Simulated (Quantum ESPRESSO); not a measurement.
# The (211) face of bcc Li (12-atom slab): surface electronic structure, part 5 of 6

Wanted: the bands by layer, the work function or ionisation potential, and valence spectra of the (211) face of bcc Li (12-atom slab).

Quantum ESPRESSO 7.5; DFT, PBEsol, plane waves, ultrasoft GBRV pseudopotentials, scalar-relativistic.

So far, work function, upper face (eV): step 7 (planar potential and vacuum level) 2.99.

**8. Projected DOS and spectra**

projwfc.x splits the states by atom and shell, which the spectra need, since each shell has its own cross section.

The input, projwfc.in:

```
&projwfc
  prefix = 'pes'
  outdir = './tmp'
  filpdos = 'pes'
  ngauss = 0
  degauss = 0.01102
  DeltaE = 0.05
  Emin = -30.66
  Emax = 11.34
/
```

Command:

```sh
$ OMP_NUM_THREADS=1 mpirun -n 4 projwfc.x -in projwfc.in > projwfc.out
```

The log of the run:

```text
[banner, memory and clock lines left out]
Program PROJWFC v.7.5 starts

          URL

     ./tmp/pes.save/

     IMPORTANT: XC functional enforced from input :
     Exchange-correlation= PBESOL
                           (   1   4  10   8   0   0   0)
     Any further DFT definition will be discarded
     Please, verify this is what you really want

     negative rho (up, down):  1.151E-06 0.000E+00

     Gaussian broadening (read from input): ngauss,degauss=   0    0.011020

     Calling projwave ....
     one sub-group per band group will be used

     linear algebra parallelized on   4 procs

  Problem Sizes
  natomwfc =           60
  nx       =           30
  nbnd     =           34
  nkstot   =          202
  npwx     =         3239
  nkb      =          108

     Atomic states used for projection
     (read from pseudopotential files):

     state #   1: atom   1 (Li ), wfc  1 (l=0 m= 1)
     state #   2: atom   1 (Li ), wfc  2 (l=0 m= 1)
     state #   3: atom   1 (Li ), wfc  3 (l=1 m= 1)
     state #   4: atom   1 (Li ), wfc  3 (l=1 m= 2)
     state #   5: atom   1 (Li ), wfc  3 (l=1 m= 3)
     state #   6: atom   2 (Li ), wfc  1 (l=0 m= 1)
     state #   7: atom   2 (Li ), wfc  2 (l=0 m= 1)
     state #   8: atom   2 (Li ), wfc  3 (l=1 m= 1)
     state #   9: atom   2 (Li ), wfc  3 (l=1 m= 2)
     state #  10: atom   2 (Li ), wfc  3 (l=1 m= 3)
     state #  11: atom   3 (Li ), wfc  1 (l=0 m= 1)
     state #  12: atom   3 (Li ), wfc  2 (l=0 m= 1)
     state #  13: atom   3 (Li ), wfc  3 (l=1 m= 1)
     state #  14: atom   3 (Li ), wfc  3 (l=1 m= 2)
     state #  15: atom   3 (Li ), wfc  3 (l=1 m= 3)
     state #  16: atom   4 (Li ), wfc  1 (l=0 m= 1)
[...]
state #  53: atom  11 (Li ), wfc  3 (l=1 m= 1)
     state #  54: atom  11 (Li ), wfc  3 (l=1 m= 2)
     state #  55: atom  11 (Li ), wfc  3 (l=1 m= 3)
     state #  56: atom  12 (Li ), wfc  1 (l=0 m= 1)
     state #  57: atom  12 (Li ), wfc  2 (l=0 m= 1)
     state #  58: atom  12 (Li ), wfc  3 (l=1 m= 1)
     state #  59: atom  12 (Li ), wfc  3 (l=1 m= 2)
     state #  60: atom  12 (Li ), wfc  3 (l=1 m= 3)

 k =   0.0000000000  0.0000000000  0.0000000000
==== e(   1) =   -47.56139 eV ====
     psi = 0.491*[#   1]+0.491*[#  56]+0.003*[#   8]+0.003*[#  53]+0.003*[#  13]
          +0.003*[#  48]+0.002*[#   7]+0.002*[#  52]
    |psi|^2 = 1.000
==== e(   2) =   -47.56139 eV ====
     psi = 0.491*[#   1]+0.491*[#  56]+0.003*[#   8]+0.003*[#  53]+0.003*[#  13]
          +0.003*[#  48]+0.002*[#   7]+0.002*[#  52]
    |psi|^2 = 1.000
==== e(   3) =   -46.89163 eV ====
     psi = 0.488*[#   6]+0.488*[#  51]+0.002*[#  18]+0.002*[#  43]+0.002*[#  13]
          +0.002*[#  48]+0.002*[#   2]+0.002*[#   3]+0.002*[#  57]+0.002*[#  58]
          +0.001*[#  12]+0.001*[#  47]
    |psi|^2 = 1.000
==== e(   4) =   -46.89163 eV ====
     psi = 0.488*[#   6]+0.488*[#  51]+0.003*[#  18]+0.003*[#  43]+0.002*[#  13]
          +0.002*[#  48]+0.002*[#   2]+0.002*[#   3]+0.002*[#  57]+0.002*[#  58]
          +0.001*[#  12]+0.001*[#  47]
    |psi|^2 = 1.000
==== e(   5) =   -46.73259 eV ====
     psi = 0.229*[#  26]+0.229*[#  31]+0.165*[#  21]+0.165*[#  36]+0.081*[#  16]
          +0.081*[#  41]+0.005*[#  11]+0.005*[#  46]+0.004*[#  27]+0.004*[#  32]
          +0.004*[#  18]+0.004*[#  43]+0.003*[#  22]+0.003*[#  37]+0.003*[#  13]
          +0.003*[#  48]+0.002*[#  23]+0.002*[#  38]+0.002*[#  17]+0.002*[#  42]
          +0.001*[#  12]+0.001*[#  47]
    |psi|^2 = 1.000
==== e(   6) =   -46.72812 eV ====
     psi = 0.229*[#  16]+0.229*[#  41]+0.198*[#  21]+0.198*[#  36]+0.036*[#  26]
          +0.036*[#  31]+0.014*[#  11]+0.014*[#  46]+0.012*[#  28]+0.012*[#  33]
          +0.004*[#  13]+0.004*[#  48]+0.002*[#  23]+0.002*[#  38]+0.002*[#   8]
          +0.002*[#  53]+0.001*[#  12]+0.001*[#  47]
    |psi|^2 = 1.000
==== e(   7) =   -46.72269 eV ====
     psi = 0.297*[#  16]+0.297*[#  41]+0.162*[#  26]+0.162*[#  31]+0.016*[#  11]
          +0.016*[#  46]+0.009*[#  23]+0.009*[#  38]+0.005*[#  21]+0.005*[#  36]
          +0.004*[#  28]+0.004*[#  33]+0.002*[#   8]+0.002*[#  53]+0.002*[#  13]
          +0.002*[#  48]
    |psi|^2 = 1.000
==== e(   8) =   -46.71882 eV ====
     psi = 0.245*[#  21]+0.245*[#  36]+0.234*[#  16]+0.234*[#  41]+0.008*[#  26]
          +0.008*[#  31]+0.004*[#  11]+0.004*[#  46]+0.002*[#  18]+0.002*[#  43]
          +0.001*[#  22]+0.001*[#  23]+0.001*[#  28]+0.001*[#  33]+0.001*[#  37]
          +0.001*[#  38]+0.001*[#   8]+0.001*[#  53]+0.001*[#  17]+0.001*[#  42]

    |psi|^2 = 1.000
==== e(   9) =   -46.71778 eV ====
     psi = 0.448*[#  26]+0.448*[#  31]+0.040*[#  21]+0.040*[#  36]+0.004*[#  16]
          +0.004*[#  41]+0.003*[#  27]+0.003*[#  32]+0.003*[#  11]+0.003*[#  46]
          +0.001*[#  18]+0.001*[#  43]
    |psi|^2 = 1.000
==== e(  10) =   -46.71732 eV ====
     psi = 0.316*[#  21]+0.316*[#  36]+0.089*[#  26]+0.089*[#  31]+0.089*[#  16]
          +0.089*[#  41]+0.002*[#  22]+0.002*[#  37]
    |psi|^2 = 1.000
==== e(  11) =   -46.70474 eV ====
     psi = 0.466*[#  11]+0.466*[#  46]+0.020*[#  16]+0.020*[#  41]+0.002*[#  18]
          +0.002*[#  43]+0.002*[#  21]+0.002*[#  36]+0.002*[#   3]+0.002*[#  58]
          +0.001*[#  23]+0.001*[#  38]+0.001*[#   8]+0.001*[#  17]+0.001*[#  42]
          +0.001*[#  53]
    |psi|^2 = 1.000
==== e(  12) =   -46.70473 eV ====
     psi = 0.466*[#  11]+0.466*[#  46]+0.020*[#  16]+0.020*[#  41]+0.003*[#  21]
          +0.003*[#  36]+0.002*[#  18]+0.002*[#  43]+0.002*[#   3]+0.002*[#  58]
          +0.001*[#   8]+0.001*[#  17]+0.001*[#  42]+0.001*[#  53]
    |psi|^2 = 1.000
==== e(  13) =    -4.07156 eV ====
     psi = 0.127*[#  27]+0.127*[#  32]+0.115*[#  22]+0.115*[#  37]+0.092*[#  17]
[...]
+0.001*[#   6]+0.001*[#  51]
    |psi|^2 = 1.000
==== e(  14) =    -3.84708 eV ====
     psi = 0.107*[#  12]+0.107*[#  47]+0.090*[#   7]+0.090*[#  52]+0.087*[#  17]
[...]
+0.001*[#   1]+0.001*[#  56]
    |psi|^2 = 1.000
==== e(  15) =    -3.46354 eV ====
     psi = 0.087*[#   7]+0.087*[#  52]+0.078*[#   2]+0.078*[#  57]+0.073*[#  18]
[...]
+0.001*[#  21]+0.001*[#  36]
    |psi|^2 = 0.999
==== e(  16) =    -2.91576 eV ====
     psi = 0.106*[#  13]+0.106*[#  48]+0.088*[#   2]+0.088*[#  57]+0.075*[#  28]
[...]
+0.002*[#  47]+0.002*[#  58]+0.001*[#  26]+0.001*[#  31]
    |psi|^2 = 0.999
[...]
+0.003*[#  12]+0.003*[#  47]+0.001*[#   6]+0.001*[#  51]
[...]
+0.010*[#   4]+0.010*[#  59]+0.004*[#   5]+0.004*[#  60]
[...]
+0.005*[#  29]+0.005*[#  34]+0.002*[#  30]+0.002*[#  35]
[...]
+0.001*[#  12]+0.001*[#  47]
[...]
+0.002*[#  19]+0.002*[#  44]
[...]
+0.001*[#  14]+0.001*[#  49]
[...]
+0.018*[#  13]+0.018*[#  48]+0.006*[#   7]+0.006*[#  52]
[...]
+0.003*[#  24]+0.003*[#  39]+0.001*[#  25]+0.001*[#  40]
[...]
+0.003*[#  42]
[...]
+0.003*[#   2]+0.003*[#  57]+0.002*[#  28]+0.002*[#  33]
[...]
+0.005*[#  27]+0.005*[#  32]+0.002*[#  18]+0.002*[#  43]
[...]
+0.001*[#   3]+0.001*[#  58]
[...]
+0.004*[#  33]+0.004*[#  17]+0.004*[#  42]
[...]
+0.002*[#  27]+0.002*[#  32]+0.002*[#  38]
[...]
k =   0.0000000000  0.1122682224  0.0000000000
[...]
+0.003*[#  48]+0.002*[#   7]+0.002*[#  52]
[...]
+0.003*[#  48]+0.002*[#   7]+0.002*[#  52]
[...]
+0.001*[#  12]+0.001*[#  47]
[...]
+0.001*[#  12]+0.001*[#  47]
[...]
+0.001*[#  30]+0.001*[#  35]+0.001*[#  12]
[...]
+0.002*[#  53]+0.001*[#  12]+0.001*[#  47]
[...]
+0.001*[#  48]
[...]
+0.001*[#  27]+0.001*[#  32]
[...]
+0.001*[#  53]
[...]
+0.001*[#   8]+0.001*[#  17]+0.001*[#  42]+0.001*[#  53]
[...]
+0.001*[#   6]+0.001*[#  51]
[...]
+0.001*[#   1]+0.001*[#  56]
[...]
+0.001*[#  46]+0.001*[#  10]+0.001*[#  55]
[...]
+0.001*[#  50]+0.001*[#  56]+0.001*[#  17]+0.001*[#  42]
[...]
+0.001*[#  51]
[...]
+0.001*[#  37]
[...]
+0.001*[#  47]+0.001*[#  20]+0.001*[#  45]
[...]
+0.003*[#  12]+0.003*[#  47]+0.003*[#  30]+0.003*[#  35]
[...]
+0.002*[#  50]
[...]
+0.001*[#  40]
[...]
+0.003*[#  15]+0.003*[#  50]+0.001*[#  10]+0.001*[#  55]
[...]
+0.002*[#  55]
[...]
+0.001*[#  32]+0.001*[#  50]+0.001*[#  20]+0.001*[#  45]
[...]
+0.002*[#  38]+0.001*[#  22]+0.001*[#  37]
[...]
k =   0.0000000000  0.2245364448  0.0000000000
[...]
+0.001*[#  55]+0.001*[#  57]+0.001*[#  12]+0.001*[#  47]
[...]
+0.001*[#  55]+0.001*[#  57]+0.001*[#  12]+0.001*[#  47]
[...]
+0.001*[#  48]
[...]
+0.001*[#  42]
[...]
+0.001*[#  53]
[...]
+0.001*[#  56]
[...]
+0.002*[#  58]
[...]
+0.001*[#  27]+0.001*[#  32]+0.001*[#  42]
[...]
+0.001*[#  49]+0.001*[#  22]+0.001*[#  37]
[...]
+0.003*[#  57]+0.002*[#  29]+0.002*[#  34]
[...]
+0.002*[#  44]
[...]
k =   0.0000000000  0.3368046672  0.0000000000
[...]
k =   0.0000000000  0.4490728896  0.0000000000
[...]
+0.002*[#  45]+0.002*[#  13]+0.002*[#  48]
[...]
+0.003*[#  53]
[...]
+0.002*[#  47]
[...]
k =   0.0000000000  0.5613411120  0.0000000000
[...]
+0.001*[#  43]
[...]
+0.002*[#  50]+0.001*[#  13]+0.001*[#  48]
[...]
+0.001*[#  35]+0.001*[#  15]+0.001*[#  50]
[...]
+0.001*[#  44]+0.001*[#  29]+0.001*[#  34]
[...]
+0.001*[#  39]
[...]
+0.001*[#  10]+0.001*[#  55]
[...]
+0.001*[#   6]+0.001*[#  51]
[...]
+0.033*[#  32]+0.032*
[... cut ...]
.033*[#  60]+0.024*[#  24]+0.024*[#  39]
[...]
+0.001*[#  18]+0.001*[#  43]
[...]
k =  -0.5000000000 -0.7552586442  0.0000000000
[...]
+0.001*[#  43]
[...]
+0.002*[#  49]+0.001*[#  13]+0.001*[#  48]
[...]
+0.001*[#  33]+0.001*[#  35]
[...]
+0.001*[#  40]
[...]
+0.001*[#  23]+0.001*[#  38]+0.001*[#  58]
[...]
+0.001*[#  58]+0.001*[#  23]+0.001*[#  38]
[...]
+0.001*[#   6]+0.001*[#  51]
[...]
+0.002*[#  21]+0.002*[#  36]+0.001*[#   1]+0.001*[#  56]
[...]
+0.001*[#  17]+0.001*[#  25]+0.001*[#  40]+0.001*[#  42]
[...]
+0.002*[#  51]
[...]
+0.002*[#  51]
[...]
+0.001*[#  45]+0.001*[#  51]+0.001*[#   1]+0.001*[#  56]
[...]
+0.001*[#  20]+0.001*[#  45]
[...]
+0.002*[#  15]+0.002*[#  50]+0.002*[#  27]+0.002*[#  32]
[...]
+0.002*[#  32]+0.002*[#  47]+0.002*[#  17]+0.002*[#  42]
[...]
+0.002*[#  25]+0.002*[#  40]
[...]
|psi|^2 = 0.990
==== e(  26) =     1.24912 eV ====
     psi = 0.173*[#   3]+0.173*[#  58]+0.088*[#   5]+0.088*[#  60]+0.050*[#   2]
[...]
+0.001*[#  22]+0.001*[#  27]+0.001*[#  32]+0.001*[#  37]
    |psi|^2 = 0.988
==== e(  27) =     2.71183 eV ====
     psi = 0.061*[#  15]+0.061*[#  50]+0.059*[#   3]+0.059*[#  58]+0.058*[#  25]
[...]
+0.001*[#  42]+0.001*[#  13]+0.001*[#  48]
    |psi|^2 = 0.776
==== e(  28) =     3.05297 eV ====
     psi = 0.058*[#   5]+0.058*[#  60]+0.044*[#  20]+0.044*[#  45]+0.043*[#  30]
[...]
|psi|^2 = 0.814
==== e(  29) =     3.33033 eV ====
     psi = 0.048*[#   3]+0.048*[#  58]+0.026*[#  30]+0.026*[#  35]+0.024*[#  23]
[...]
|psi|^2 = 0.526
==== e(  30) =     3.47409 eV ====
     psi = 0.032*[#  30]+0.032*[#  35]+0.029*[#   3]+0.029*[#  58]+0.028*[#  25]
[...]
+0.003*[#  10]+0.003*[#  55]+0.002*[#   7]+0.002*[#  52]
    |psi|^2 = 0.530
==== e(  31) =     3.91381 eV ====
     psi = 0.082*[#  10]+0.082*[#  55]+0.073*[#  20]+0.073*[#  45]+0.036*[#   4]
[...]
+0.002*[#  25]+0.002*[#  40]+0.001*[#  22]+0.001*[#  37]
    |psi|^2 = 0.729
==== e(  32) =     4.50886 eV ====
     psi = 0.074*[#  15]+0.074*[#  50]+0.045*[#  25]+0.045*[#  40]+0.028*[#   3]
[...]
+0.006*[#  13]+0.006*[#  48]+0.006*[#  24]+0.006*[#  39]+0.005*[#  14]
          +0.005*[#  49]+0.004*[#   9]+0.004*[#  29]+0.004*[#  34]+0.004*[#  54]
          +0.003*[#  17]+0.003*[#  27]+0.003*[#  32]+0.003*[#  42]+0.003*[#  19]
          +0.003*[#  44]+0.002*[#   4]+0.002*[#  59]+0.002*[#  30]+0.002*[#  35]
          +0.001*[#  10]+0.001*[#  55]
    |psi|^2 = 0.538
==== e(  33) =     4.73124 eV ====
     psi = 0.041*[#  30]+0.041*[#  35]+0.039*[#  10]+0.039*[#  55]+0.029*[#  25]
          +0.029*[#  40]+0.027*[#   3]+0.027*[#  58]+0.023*[#   4]+0.023*[#  59]
          +0.020*[#  29]+0.020*[#  34]+0.017*[#  12]+0.017*[#  47]+0.015*[#  13]
          +0.015*[#  48]+0.014*[#   5]+0.014*[#  60]+0.014*[#  28]+0.014*[#  33]
          +0.013*[#  19]+0.013*[#  44]+0.012*[#  24]+0.012*[#  39]+0.012*[#  20]
          +0.012*[#  4
```

Elapsed: 8.1 s, on 4 MPI ranks of Intel Xeon Platinum 8488C (Sapphire Rapids), shared host.

This step gave:

```
share of occupied states in no projected shell : 0.0015 of the occupied states in the window
DOS at the Fermi level                         : 6.178 states/eV/cell
```

The DOS has structure finer than the step of the table below, so its rows give means over 0.5 eV, whole bins alone (the curve runs from -5.28 to 3.62 eV). Peaks (eV: height): total 0.32: 7.46, 3.42: 9.94; Li 2p 0.32: 6.85, 3.42: 5.94; Li 2s -2.68: 1.24, 3.32: 2.90.

Table of DOS by E, zero at the Fermi level; means over each step; values in states/eV/cell:

```tsv
E (eV)	total	Li 2p	Li 2s
-4.0	2.1e-4	1.9e-5	2.0e-4
-3.5	0.321	0.0578	0.263
-3.0	1.64	0.600	1.04
-2.5	2.54	1.37	1.17
-2.0	3.26	2.11	1.14
-1.5	3.87	2.81	1.06
-1.0	4.38	3.44	0.937
-0.5	5.12	4.25	0.853
0.0	6.21	5.48	0.715
0.5	6.93	6.43	0.481
1.0	6.14	5.68	0.435
1.5	5.40	4.93	0.433
2.0	3.90	3.60	0.238
2.5	2.75	2.52	0.127
3.0	5.26	3.32	1.18
```

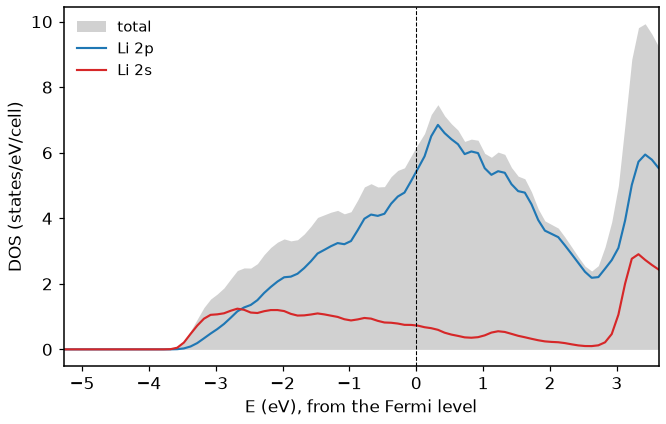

DOS, plotted against E.

Sums over each group's atoms; a table of it gives point samples, which can step over narrow peaks. Table of DOS of the group by E, zero at the Fermi level; 7 of 10 lines; values in states/eV:

```tsv
E (eV)	other layers: Li 2p	middle: Li 2p	other layers: Li 2s	layer 2: Li 2p	layer 3: Li 2p	layer 1: Li 2p	middle: Li 2s
-4.0	0	0	1.3e-5	0	0	0	6.0e-6
-3.5	0.0223	0.00769	0.133	0.00295	0.00300	0.00232	0.0603
-3.0	0.348	0.134	0.661	0.0379	0.0439	0.0290	0.164
-2.5	0.838	0.228	0.644	0.0967	0.123	0.0659	0.200
-2.0	1.24	0.395	0.675	0.181	0.229	0.105	0.168
-1.5	1.62	0.500	0.624	0.267	0.302	0.145	0.150
-1.0	1.97	0.529	0.515	0.298	0.328	0.205	0.136
-0.5	2.47	0.701	0.478	0.403	0.335	0.308	0.117
0.0	3.16	0.892	0.413	0.499	0.405	0.482	0.0908
0.5	3.75	1.03	0.270	0.580	0.501	0.614	0.0614
1.0	3.26	0.858	0.230	0.457	0.400	0.731	0.0376
1.5	2.82	0.615	0.232	0.366	0.279	0.875	0.0255
2.0	1.99	0.408	0.126	0.283	0.202	0.653	0.0136
2.5	1.41	0.281	0.0627	0.206	0.153	0.412	0.00700
3.0	1.78	0.510	0.559	0.218	0.234	0.375	0.177
3.5	3.28	0.916	1.57	0.408	0.447	0.671	0.439
```

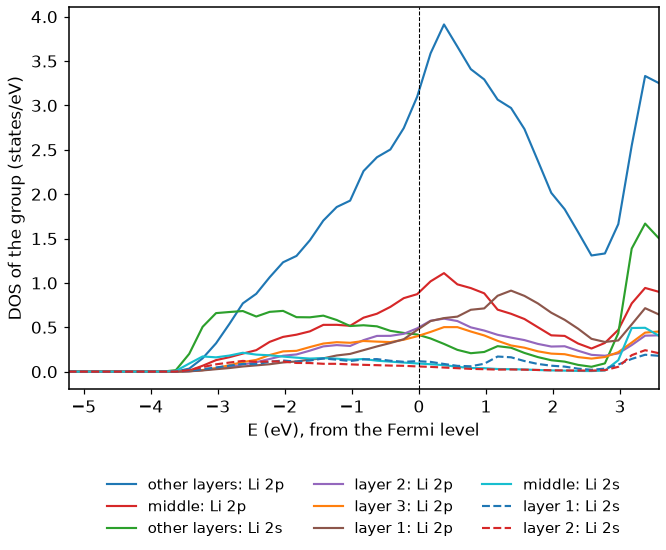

DOS of the group, plotted against E.

This run's widths, added to any smearing of the DOS itself: Gaussian 0.6 eV, Lorentzian 0.2 eV. The intensity by binding energy, zero at the Fermi level; values in % of the maximum within 13 eV:

```tsv
binding energy (eV)	21.2 eV	150 eV	1486.7 eV	2150 eV	5950 eV
-1	2.83	2.53	2.28	2.27	2.25
0	51.8	43.0	36.8	36.5	36.1
1	99.5	93.6	84.6	84.1	83.4
2	96.7	99.9	98.8	98.6	98.4
3	65.8	69.8	80.1	80.5	81.2
4	5.03	5.16	6.13	6.18	6.25
5	1.22	1.24	1.32	1.33	1.33
```

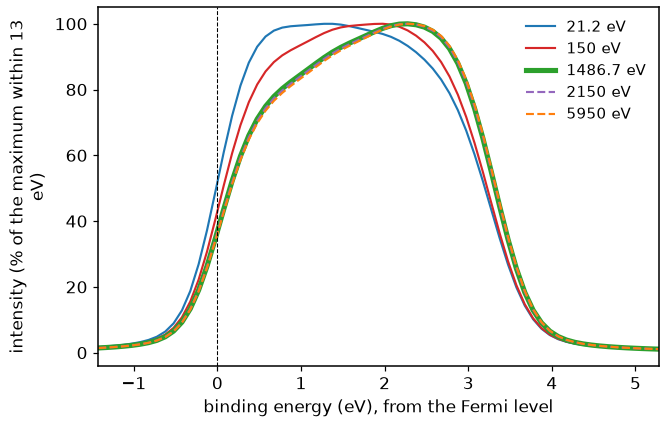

Intensity against binding energy.

Maxima picked by a test of local sharpness, so broad peaks and shoulders can be missing; peaks within 0.45 eV of a curve's cut are left out. Valence peaks, by row:

```tsv
photon energy (eV)	binding energy (eV)	height (% of the maximum within 13 eV)	main shell	its share (%)
21.2	1.351	100	Li 2s	73.48
150	1.951	100	Li 2s	97.1
1487	2.251	100	Li 2s	99.82
2150	2.251	100	Li 2s	99.9
5950	2.301	100	Li 2s	99.96
```

The spectra weight each projected shell by its atomic cross section (Dirac–Hartree–Slater) and angular factor, for linear light with the analyser at 10° from the polarisation. Broadening, on top of any smearing of the DOS itself: a Gaussian of 0.6 eV and a Lorentzian of 0.2 eV plus 0 times the binding energy (full widths), Fermi edge at 300 K. Each atom is damped by exp[−depth/(λ cos θ)], θ = 60° from the normal, λ from the universal curve. Curves are cut 10 eV under the photon energy, above any shell that the free atom's threshold puts out of reach, or at the lower edge of the window: 5.3 eV at 21.2 eV, 5.3 eV at 150 eV, 5.3 eV at 1486.7 eV, 5.3 eV at 2150 eV and 5.3 eV at 5950 eV. Dipole terms alone, which is rough above 3 keV; no background, satellites or final-state effects.

Share of each shell in the spectrum's area (%), by photon energy:

```tsv
shell	21.2 eV	150 eV	1486.7 eV	2150 eV	5950 eV
Li 2s	75.7	96.2	99.7	99.8	99.9
Li 2p	24.3	3.8	0.3	0.2	0.1
```

At the Fermi level the DOS is 6.18 states/eV a cell, and on the broadened curves Li 2p holds 88 % of the total there.

[end of part 5 of 6]

[Logs are printed without paths, hosts, clocks, repeated set-up lines and the standing remarks that a program may print on its own settings, such as how far it seeks lower states.]

[Hosts, paths, dates, database ids (printed as entryN), source tags and the programs' standing remarks are cut or masked in the printed files.]

[Maps of the electrostatic potential energy from the unnamed code leave out the sawtooth potential of an applied field or a dipole correction, so their vacuum need not be flat; work functions include it.]
